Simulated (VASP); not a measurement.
**Ba: geometry relaxation (part 1 of 2)**

System: Ba (Im-3m, 1 atom in the cell).
Method: Kohn-Sham DFT of a periodic cell, r2SCAN, VASP PAW PBE potentials, recommended, no spin polarisation (VASP 6.6.1).

The structure derives from an entry of the Crystallography Open Database.

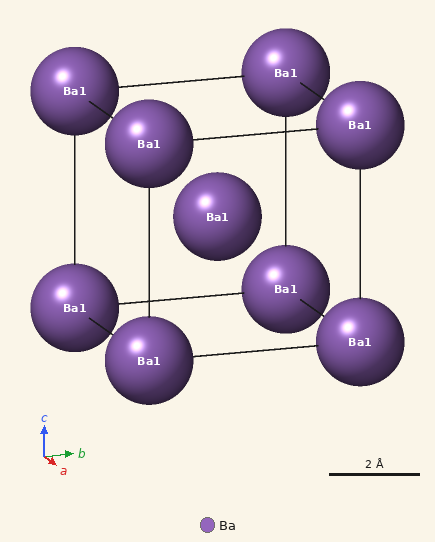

The input geometry (spheres-only view of the cell 2 times as large as that of the calculation, set on its symmetry axes, seen slightly off an axis; atoms are numbered from 1 in the order of the input).

## INCAR
```
  ALGO = Normal
  EDIFF = 1E-7
  EDIFFG = -0.005
  ENCUT = 600
  IBRION = 2
  ISIF = 3
  ISMEAR = 0
  LASPH = T
  LCHARG = F
  LMIXTAU = T
  LREAL = F
  LWAVE = F
  METAGGA = R2SCAN
  NELM = 60
  NSW = 90
  PREC = Accurate
  SIGMA = 0.1
```

## KPOINTS
```
k-points
0
Gamma
  12 12 12
```

## POSCAR
```
Ba
1.0
   -2.5125000000      2.5125000000      2.5125000000
    2.5125000000     -2.5125000000      2.5125000000
    2.5125000000      2.5125000000     -2.5125000000
Ba
1
Direct
    0.0000000000      0.0000000000      0.0000000000
```

Hardware: 1 thread of Intel Xeon (Sapphire Rapids), 256 GiB of memory available, shared host.

Run as:
```bash
cat potpaw_PBE.64/Ba_sv/POTCAR > POTCAR
mpirun -np 1 vasp_std > vasp.out
```

## OSZICAR
```
N       E                     dE             d eps       ncg     rms          rms(c)
DAV:   1     0.390749492558E+02    0.39075E+02   -0.48552E+03  1296   0.107E+03
DAV:   2    -0.263258274454E+02   -0.65401E+02   -0.64321E+02  1636   0.161E+02
DAV:   3    -0.291681391888E+02   -0.28423E+01   -0.28308E+01  1587   0.414E+01
DAV:   4    -0.292560644439E+02   -0.87925E-01   -0.87470E-01  2177   0.578E+00
DAV:   5    -0.292568090828E+02   -0.74464E-03   -0.74438E-03  1744   0.363E-01    0.156E+00
DAV:   6    -0.258446713188E+02    0.34121E+01   -0.10154E+00  1961   0.789E+00    0.134E+00
DAV:   7    -0.257985230106E+02    0.46148E-01   -0.31977E-02  1443   0.189E+00    0.142E+00
DAV:   8    -0.261657340495E+02   -0.36721E+00   -0.11232E-01  1404   0.403E+00    0.454E-01
DAV:   9    -0.262153763379E+02   -0.49642E-01   -0.94053E-02  1569   0.364E+00    0.277E-01
DAV:  10    -0.261927293939E+02    0.22647E-01   -0.99915E-03  1515   0.122E+00    0.264E-01
DAV:  11    -0.262239029712E+02   -0.31174E-01   -0.14654E-02  1338   0.135E+00    0.138E-01
DAV:  12    -0.264273216762E+02   -0.20342E+00   -0.27135E-01  1576   0.404E+00    0.185E-01
DAV:  13    -0.262618710978E+02    0.16545E+00   -0.21239E-01  1457   0.407E+00    0.270E-01
DAV:  14    -0.264205687629E+02   -0.15870E+00   -0.12728E-01  1338   0.265E+00    0.131E-01
DAV:  15    -0.264052285584E+02    0.15340E-01   -0.51628E-03  1403   0.796E-01    0.111E-01
DAV:  16    -0.264334631957E+02   -0.28235E-01   -0.24080E-02  1353   0.159E+00    0.616E-02
DAV:  17    -0.264337318401E+02   -0.26864E-03   -0.37031E-03  1589   0.647E-01    0.628E-02
DAV:  18    -0.264348506718E+02   -0.11188E-02   -0.42827E-04  1358   0.250E-01    0.393E-02
DAV:  19    -0.264344038276E+02    0.44684E-03   -0.82161E-04  1307   0.262E-01    0.185E-02
DAV:  20    -0.264344346970E+02   -0.30869E-04   -0.45447E-05  1934   0.800E-02    0.148E-02
DAV:  21    -0.264344327581E+02    0.19388E-05   -0.27916E-05  1333   0.599E-02    0.109E-02
DAV:  22    -0.264344540868E+02   -0.21329E-04   -0.20629E-05  1583   0.477E-02    0.369E-03
DAV:  23    -0.264344519626E+02    0.21242E-05   -0.10304E-06  1541   0.137E-02    0.176E-03
DAV:  24    -0.264344558125E+02   -0.38499E-05   -0.57038E-06  1356   0.288E-02    0.148E-03
DAV:  25    -0.264344552774E+02    0.53518E-06   -0.92647E-07  1322   0.115E-02    0.693E-04
DAV:  26    -0.264344555510E+02   -0.27359E-06   -0.16461E-07  1849   0.474E-03    0.509E-04
DAV:  27    -0.264344556322E+02   -0.81240E-07   -0.11292E-07  1233   0.429E-03
   1 F= -.26434456E+02 E0= -.26431644E+02  d E =-.264345E+02
       N       E                     dE             d eps       ncg     rms          rms(c)
DAV:   1    -0.264452261847E+02   -0.10771E-01   -0.40068E-01  1298   0.527E+00    0.471E-01
DAV:   2    -0.264374244885E+02    0.78017E-02   -0.23584E-02  1301   0.151E+00    0.236E-01
DAV:   3    -0.264346196616E+02    0.28048E-02   -0.14294E-02  1475   0.928E-01    0.490E-02
DAV:   4    -0.264355838259E+02   -0.96416E-03   -0.10105E-03  1381   0.368E-01    0.438E-02
DAV:   5    -0.264354380183E+02    0.14581E-03   -0.27109E-04  1333   0.209E-01    0.199E-02
DAV:   6    -0.264357114106E+02   -0.27339E-03   -0.45432E-04  1352   0.271E-01    0.700E-03
DAV:   7    -0.264357099800E+02    0.14306E-05   -0.27290E-05  2041   0.410E-02    0.108E-02
DAV:   8    -0.264357228397E+02   -0.12860E-04   -0.15924E-05  1301   0.496E-02    0.962E-03
DAV:   9    -0.264357227446E+02    0.95109E-07   -0.13757E-06  1311   0.143E-02    0.908E-03
DAV:  10    -0.264357222873E+02    0.45722E-06   -0.16646E-06  1305   0.212E-02    0.644E-03
DAV:  11    -0.264357220156E+02    0.27172E-06   -0.30634E-08   973   0.229E-03    0.567E-03
DAV:  12    -0.264357216597E+02    0.35593E-06   -0.56491E-08   685   0.363E-03    0.385E-03
DAV:  13    -0.264357214025E+02    0.25723E-06   -0.49022E-08   830   0.307E-03    0.271E-03
DAV:  14    -0.264357211275E+02    0.27493E-06   -0.21686E-08   662   0.231E-03    0.151E-03
DAV:  15    -0.264357209694E+02    0.15814E-06   -0.15053E-08   662   0.178E-03    0.689E-04
DAV:  16    -0.264357208871E+02    0.82274E-07   -0.79727E-09   662   0.129E-03
   2 F= -.26435721E+02 E0= -.26432933E+02  d E =-.126525E-02
       N       E                     dE             d eps       ncg     rms          rms(c)
DAV:   1    -0.264480932932E+02   -0.12372E-01   -0.50463E-01  1297   0.591E+00    0.527E-01
DAV:   2    -0.264383110649E+02    0.97822E-02   -0.29659E-02  1300   0.169E+00    0.265E-01
DAV:   3    -0.264347335194E+02    0.35775E-02   -0.18069E-02  1492   0.105E+00    0.545E-02
DAV:   4    -0.264359762622E+02   -0.12427E-02   -0.13047E-03  1380   0.420E-01    0.489E-02
DAV:   5    -0.264358006893E+02    0.17557E-03   -0.33075E-04  1332   0.231E-01    0.226E-02
DAV:   6    -0.264361442554E+02   -0.34357E-03   -0.55761E-04  1348   0.301E-01    0.781E-03
DAV:   7    -0.264361427420E+02    0.15134E-05   -0.34564E-05  2015   0.473E-02    0.122E-02
DAV:   8    -0.264361583262E+02   -0.15584E-04   -0.22609E-05  1300   0.581E-02    0.107E-02
DAV:   9    -0.264361586076E+02   -0.28139E-06   -0.16746E-06  1304   0.156E-02    0.102E-02
DAV:  10    -0.264361577952E+02    0.81236E-06   -0.24169E-06  1301   0.256E-02    0.704E-03
DAV:  11    -0.264361574670E+02    0.32819E-06   -0.44102E-08  1358   0.267E-03    0.614E-03
DAV:  12    -0.264361571420E+02    0.32498E-06   -0.46165E-08   690   0.328E-03    0.437E-03
DAV:  13    -0.264361568248E+02    0.31727E-06   -0.75967E-08  1195   0.352E-03    0.297E-03
DAV:  14    -0.264361565328E+02    0.29197E-06   -0.18113E-08   657   0.209E-03    0.173E-03
DAV:  15    -0.264361563532E+02    0.17960E-06   -0.16141E-08   657   0.190E-03    0.752E-04
DAV:  16    -0.264361562438E+02    0.10939E-06   -0.93410E-09   657   0.154E-03    0.160E-04
DAV:  17    -0.264361562237E+02    0.20149E-07   -0.33191E-09   654   0.705E-04
   3 F= -.26436156E+02 E0= -.26433414E+02  d E =-.170059E-02
```

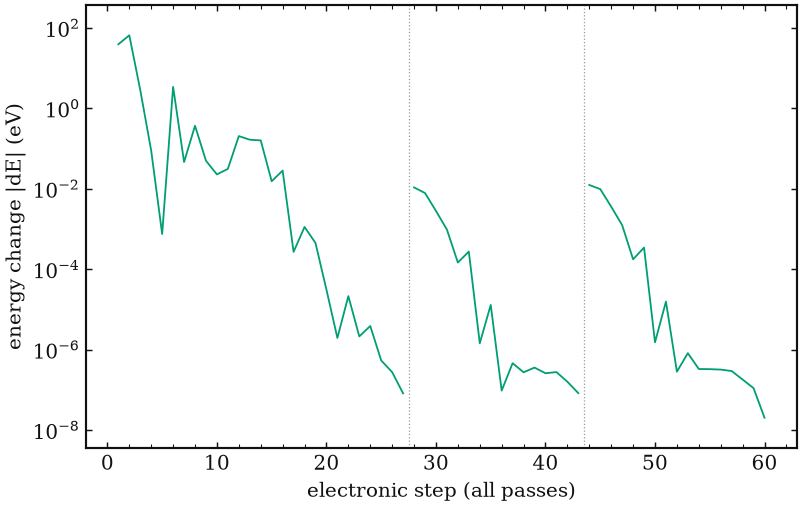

Convergence of the self-consistent field: energy change |dE| against the electronic step. Each stretch between dotted lines is the SCF of one geometry step of a relaxation. The 3 ionic steps take 16 to 27 electronic steps each. The density is held fixed in the first few steps, and dE rises again when its update begins.

## Parts of OUTCAR
```
EDIFF = 1E-7
   EDIFFG = -0.005
   ENCUT = 600
   IBRION = 2
   ISIF = 3
   ISMEAR = 0
   LASPH = T
   LREAL = F
   METAGGA = R2SCAN
   NELM = 60
   NSW = 90
   PREC = Accurate

 ion  position               nearest neighbor table
   1  0.000  0.000  0.000-

  LATTYP: Found a body centered cubic cell.
 ALAT       =     5.0250000000

  Lattice vectors:

 A1 = (  -2.5125000000,   2.5125000000,   2.5125000000)
 A2 = (   2.5125000000,  -2.5125000000,   2.5125000000)
 A3 = (   2.5125000000,   2.5125000000,  -2.5125000000)

Analysis of symmetry for initial positions (statically):
=====================================================================
 Subroutine PRICEL returns:
 Original cell was already a primitive cell.

 Routine SETGRP: Setting up the symmetry group for a
 body centered cubic supercell.

 Subroutine GETGRP returns: Found 48 space group operations
 (whereof 48 operations were pure point group operations)
 out of a pool of 48 trial point group operations.

The static configuration has the point symmetry O_h .

Analysis of symmetry for dynamics (positions and initial velocities):
=====================================================================
 Subroutine PRICEL returns:
 Original cell was already a primitive cell.

 Routine SETGRP: Setting up the symmetry group for a
 body centered cubic supercell.

 Subroutine GETGRP returns: Found 48 space group operations
 (whereof 48 operations were pure point group operations)
 out of a pool of 48 trial point group operations.

The dynamic configuration has the point symmetry O_h .

 Subroutine INISYM returns: Found 48 space group operations
 (whereof 48 operations are pure point group operations),
 and found     1 'primitive' translations

----------------------------------------------------------------------------------------

                                     Primitive cell

  volume of cell :      63.4422

  direct lattice vectors                    reciprocal lattice vectors
    -2.512500000  2.512500000  2.512500000     0.000000000  0.199004975  0.199004975
     2.512500000 -2.512500000  2.512500000     0.199004975  0.000000000  0.199004975
     2.512500000  2.512500000 -2.512500000     0.199004975  0.199004975  0.000000000

  length of vectors
     4.351777654  4.351777654  4.351777654     0.281435535  0.281435535  0.281435535

  position of ions in fractional coordinates (direct lattice)
     0.000000000  0.000000000  0.000000000

  ion indices of the primitive-cell ions
   primitive index   ion index
                 1           1

----------------------------------------------------------------------------------------

 KPOINTS: k-points

Automatic generation of k-mesh.
 Grid dimensions read from file:
 generate k-points for:   12   12   12

 Generating k-lattice:

  Cartesian coordinates                     Fractional coordinates (reciprocal lattice)
     0.000000000  0.016583748  0.016583748     0.083333333  0.000000000  0.000000000
     0.016583748  0.000000000  0.016583748     0.000000000  0.083333333  0.000000000
     0.016583748  0.016583748  0.000000000     0.000000000  0.000000000  0.083333333

  Length of vectors
     0.023452961  0.023452961  0.023452961

  Shift w.r.t. Gamma in fractional coordinates (k-lattice)
     0.000000000  0.000000000  0.000000000

 Subroutine IBZKPT returns following result:
 ===========================================

 Found     72 irreducible k-points:

 Following reciprocal coordinates:
            Coordinates               Weight
  0.000000  0.000000  0.000000      1.000000
  0.083333  0.000000  0.000000     12.000000
  0.166667  0.000000  0.000000     12.000000
  0.250000  0.000000  0.000000     12.000000
  0.333333  0.000000  0.000000     12.000000
  0.416667  0.000000  0.000000     12.000000
  0.500000  0.000000  0.000000      6.000000
  0.083333  0.083333  0.000000     24.000000
  0.166667  0.083333  0.000000     48.000000
  0.250000  0.083333  0.000000     48.000000
  0.333333  0.083333  0.000000     48.000000
  0.416667  0.083333  0.000000     48.000000
  0.166667  0.166667  0.000000     24.000000
  0.250000  0.166667 -0.000000     48.000000
  0.333333  0.166667  0.000000     48.000000
  0.416667  0.166667  0.000000     24.000000
  0.250000  0.250000  0.000000     24.000000
  0.333333  0.250000  0.000000     48.000000
  0.333333  0.333333  0.000000      8.000000
  0.083333  0.083333  0.083333      8.000000
  0.166667  0.083333  0.083333     24.000000
  0.250000  0.083333  0.083333     24.000000
  0.333333  0.083333  0.083333     24.000000
  0.416667  0.083333  0.083333     12.000000
 [... further k-points ...]
```

Run time: the r2SCAN cell relaxation behind this took 7.6 min on one MPI rank of Intel Xeon Platinum 8488C (Sapphire Rapids). The machine was shared with other jobs, which can slow a run.
